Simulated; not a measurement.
**Run report: Al2O3 (charge −0.25), single-point calculation**

- system: Al2O3 (R3m, 5 atoms in the cell, total charge −0.25)
- method: DFT PBE, scalar-relativistic, plane waves, PAW, no spin polarisation

The structure derives from a Materials Project entry. Figures and captions count atoms from 1; the log counts them from 0 in places.

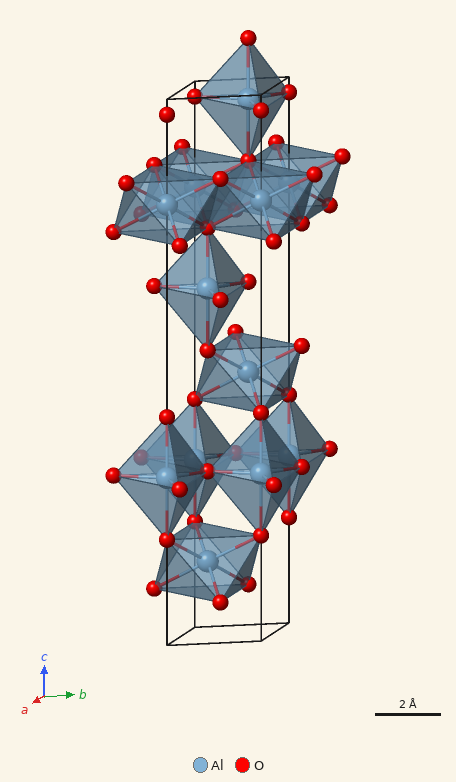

*The structure (polyhedral view of the cell 3 times as large as that of the calculation, set on its symmetry axes, seen slightly off an axis; polyhedra are completed across the faces of the cell).*

Summary

| quantity | value |
| --- | --- |
| outcome | converged |
| space group (tolerance 0.01 Å) | R3m (160) |
| electrons treated | 24.250 |
| free energy | −2780.9898 eV |
| Fermi energy | 13.991 eV |
| gap on the k-point mesh | none (metallic) |
| pressure | 10.66 GPa |
| largest force (length of the vector) | 0.238 eV/Å |
| hardware | 2 threads of Arm Neoverse N1, 98 GiB of memory available, shared host |
| wall time | 67 s (CPU time 2.2 min) |
| peak memory | 0.64 GiB |

Remarks

The program warns: the k-point mesh lowers the symmetry that the run can use.

Input
```yaml
crystal:
  lattice:
    - [-1.500843248, 2.5995367597, 0.0]
    - [-3.001686496, 0.0, 0.0]
    - [-1.500843248, 0.8665122532, 5.76671378]
  atoms:
    - { symbol: Al, position: [0.19293872, 0.19293872, 0.42118384] }
    - { symbol: Al, position: [0.69326039, 0.69326039, 0.92021883] }
    - { symbol: O, position: [0.02817259, 0.02817259, 0.91548223] }
    - { symbol: O, position: [0.58212413, 0.58212413, 0.25362761] }
    - { symbol: O, position: [0.80650519, 0.80650519, 0.58048443] }
total_charge: -0.25
basis:
  ecutwfc: 500
  fft_grid_basis: typed
kpoints:
  mp_grid: { grid: [12, 12, 10] }
hamiltonian:
  xc: pbe
  pseudopotentials: { kind: paw }
scf:
  occupations: { method: gaussian, width: 0.05 }
output:
  forces: true
  stress: true
  eigenvalues: true
  bader: true
  write_density: true
  volumetric_format: npy
```

Command:
```bash
dft run input.yaml --threads 2 --pin off --max-ram 4096MiB --backend cpu --events-out ev --progress --plain --runs-dir out
```

Log
```
Warning: crystal.symmetry: narrowed to the stabiliser of the k-point mesh — unitary ops 6 → 2; excluded 4 operations that carry a point of the 12×12×10 mesh (shift [0, 0, 0]) off the mesh (the run samples exactly the mesh kpoints.mp_grid names, as under crystal.symmetry.detect: false, and its converged state has the mesh's symmetry, not the crystal's; ε∞, the Born charges and the force constants of a linear response (`dielectric:` by the response, `phonons.method: dfpt`) are averaged over those of the crystal's operations that the state keeps within a tolerance, where `mesh_tensors`, `unaveraged_element` or `gamma_mean_max_change_ev_ang2` stands beside them; a row that `dielectric.field_direction` solves alone is averaged likewise, with nothing beside; a Γ-centred mesh of equal divisions is mapped onto itself by every operation and keeps the whole group, as does a half-shifted one under kpoints.further_shifts: images)
Engine: dft, aarch64-unknown-linux-gnu
Pseudopotentials: kind: paw
Pseudopotential: Al, paw, valence charge 3, recommended cutoff 420 eV (normal), Al.paw
Pseudopotential: O, paw, valence charge 6, recommended cutoff 420 eV (normal), O.paw
Functional definition: PBE
  parameter kappa = 0.804
  parameter beta = 0.06672455060314922
  exchange = pbe_x(kappa = kappa, mu = beta*pi^2/3)
  correlation = pbe_c(beta = beta)
Crystal: 5 atoms, lattice volume = 44.998 Å³
Basis set: ecut = 500 eV, 1167 PW (Γ), exchange–correlation on 48×48×90 points (8 copies of the dense FFT grid, shifted against one another)
Bands: 18, of which v1, the nominal top of the filled ones, is band 12 counted from 1 (11 counted from 0)
Symmetry: 2 space group operations
k-points: 398 of 1440 (time reversal used)
Non-local potential: Al, projectors of the file, l = 0: 2, l = 1: 2, l = 2: 1
Non-local potential: O, projectors of the file, l = 0: 2, l = 1: 2, l = 2: 1
PAW form: soft (Blöchl's): semilocal exchange-correlation on the pseudo side does not see the compensation charge
PAW one-centre angular grid: Al, 110 points (default); XC on 64 Gauss nodes
PAW one-centre angular grid: O, 110 points (default); XC on 64 Gauss nodes
Initial density: superposition of atomic densities (neutral atoms scaled as one to the charged cell's electrons: chi_scale 0, normalization atom), corrected by the library's trained network
Initial wavefunctions: pseudopotential atomic-orbital guess
Functional: x = pbe(κ = 0.804, μ = 0.2195149727645171), c = pbe(β = 0.06672455060314922)
SCF iter   1: F=—  HF=-2781.059167 eV  |F-HF|=—  |Δ(HF+E_count)|=         —  Δρ=2.45e-2  dr2=2.55e-1  ethr=1.77e-3  ⟨swp⟩=5.8  Hψ=40138  notcnv=0
preconditioner: auto → none  [insulator: Δε(μ)=0.051 eV  Ē_g=17.057 eV  σ=0.050 eV  W_gap=0.51  n_scr=10 (ndim 8)  ℏωp=27.3 eV  f_vac=0.000  D(μ)=0.23/eV (n_scr^D=0)  ε∞_Penn≈3.6]
SCF iter   2: F=—  HF=-2780.990312 eV  |F-HF|=—  |Δ(HF+E_count)|=   6.89e-2  Δρ=4.41e-3  dr2=9.63e-3  ethr=1.05e-3  ⟨swp⟩=2.8  Hψ=15774  notcnv=0  defer=553
SCF iter   3: F=—  HF=-2780.989661 eV  |F-HF|=—  |Δ(HF+E_count)|=   6.51e-4  Δρ=1.71e-3  dr2=8.43e-4  ethr=3.97e-5  ⟨swp⟩=2.4  Hψ=10700  notcnv=0  defer=155
automatic band count: iteration 3 solves 17 bands in place of 18: the levels show a gap, and the empty bands left out lie too high to hold charge; the band table lists the bands solved (type scf.n_extra_bands for more)
SCF iter   4: F=—  HF=-2780.989824 eV  |F-HF|=—  |Δ(HF+E_count)|=   1.63e-4  Δρ=2.49e-4  dr2=3.09e-5  ethr=3.48e-6  ⟨swp⟩=2.6  Hψ=11621  notcnv=0  defer=155
SCF iter   5: F=—  HF=-2780.989810 eV  |F-HF|=—  |Δ(HF+E_count)|=   1.46e-5  Δρ=6.02e-5  dr2=8.03e-7  ethr=1.27e-7  ⟨swp⟩=2.0  Hψ=10253  notcnv=0  defer=155
SCF iter   6: F=—  HF=-2780.989811 eV  |F-HF|=—  |Δ(HF+E_count)|=   6.49e-7  Δρ=1.47e-5  dr2=1.04e-7  ethr=4.12e-10  ⟨swp⟩=6.7  Hψ=32642  notcnv=0
SCF iter   7: F=-2780.989811 eV  HF=-2780.989811 eV  |F-HF|=1.75e-9  |Δ(HF+E_count)|=   1.49e-9  Δρ=3.03e-6  dr2=1.78e-9  ethr=4.12e-10  ⟨swp⟩=4.0  Hψ=21700  notcnv=0
SCF 1 converged in 7 iterations: F = -2780.989811 eV  dr2 = 1.78e-9
  greatest PAW one-centre occupation: 0.874 electrons in one spin orbital (limit 2), on the O atom at site 2 (counted from 0), in its partial waves of l = 0
SCF converged after 7 iterations
Free energy (F): -2780.989811 eV
Harris-Foulkes:  -2780.989811 eV  (|F-HF|=1.75e-9)
Internal energy: -2780.989401 eV  (E = F + TS)
E sigma→0 (E₀):  -2780.989606 eV
Entropy (-TS):   -0.000409 eV (-0.082 meV/atom)
Fermi energy:    13.990678 eV
--- Per-component energies (eV) ---
  E_band       = 22.672478
  E_kinetic    = 595.624809
  E_local      = -1034.113485  (includes V_loc(G=0)·N_el)
  E_nonlocal   = 164.194632
  E_hartree    = 382.926528
  E_xc         = -309.084503
  E_vxc        = -351.428566  (∫ρ·V_xc dr)
  E_paw        = -1411.589462  (= ΣΔE_a)
  E_vpaw       = -117.461246  (= ΣTr[D̂ρ^β])
  E_aug_tail   = 0.003315  (compensation charges beyond the density's cutoff)
  E_ewald      = -1168.951235
  E_smearing   = -0.000409  (= −TS)
  E_closure    = 0.000000  (closes the sum)
  E_deformation_potential = -4.419493  (in the stress; not in F)
  Σ components = -2780.989811   (vs F -2780.989811, Δ=0.00e0)
--- Forces (eV/Å), atoms counted from 1 ---
  atom   1  Al    -0.00008190     0.00004729    -0.21006588
  atom   2  Al    -0.00008365     0.00004829     0.15644169
  atom   3  O      0.00018765    -0.00010834    -0.10732350
  atom   4  O     -0.00020531     0.00011854     0.23799022
  atom   5  O      0.00018454    -0.00010655    -0.07707506
  max |Σ_I F_I| component: 3.25e-5 eV/Å
--- Stress (GPa, compression-positive) ---
       11.798229       0.001992       0.000762
        0.001992      11.800529      -0.000440
        0.000761      -0.000439       8.376934
  P = ⅓ Tr σ = 10.6586 GPa (106.586 kbar)
--- Band table (eV; the first three rows and the last of 398) ---
  k-point 0: bands = ["-11.9515", "-10.2587", "-9.1657", "2.7338", "3.3858", "4.1036", "4.1036", "5.8320", "5.8320", "6.7564", "6.7564", "7.8428", "12.0433", "15.3947", "15.6294", "20.3941", "20.3941"]
  k-point 1: bands = ["-11.9312", "-10.3343", "-9.1041", "2.5247", "3.6505", "4.1018", "4.1018", "5.8394", "5.8394", "6.7507", "6.7507", "7.7249", "12.1542", "15.3252", "15.6044", "20.3928", "20.3928"]
  k-point 2: bands = ["-11.8726", "-10.5128", "-8.9676", "2.2116", "4.0971", "4.0971", "4.1312", "5.8591", "5.8591", "6.7353", "6.7354", "7.4060", "12.4510", "15.1213", "15.5454", "20.3846", "20.3846"]
  k-point 397: bands = ["-10.5498", "-9.5099", "-9.0269", "0.4691", "1.9506", "2.6539", "3.4924", "4.8308", "4.8481", "5.4174", "6.6393", "6.9625", "14.7581", "15.8442", "17.3170", "19.3573", "20.1647"]
--- Bader charges: 5 sites ---
  site symbol  charge [e]  shift [e]
     0     Al      2.5001     0.0016
     1     Al      2.5217     0.0026
     2      O     -1.8034     0.0022
     3      O     -1.7394     0.0010
     4      O     -1.7290     0.0010
  estimated error of the sums over rays = 4.4e-4 e
```

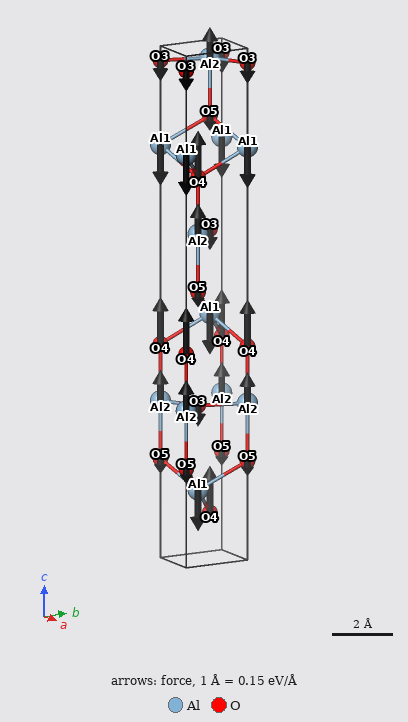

*Forces on the atoms as black arrows (ball-and-stick view of the cell 3 times as large as that of the calculation, set on its symmetry axes, seen slightly off an axis; atoms are numbered from 1 in the order of the input).*

The largest act on O4 (0.24 eV/Å); Al1 (0.21 eV/Å); Al2 (0.16 eV/Å); O3 (0.11 eV/Å), among others. The geometry is not a stationary point of this energy.
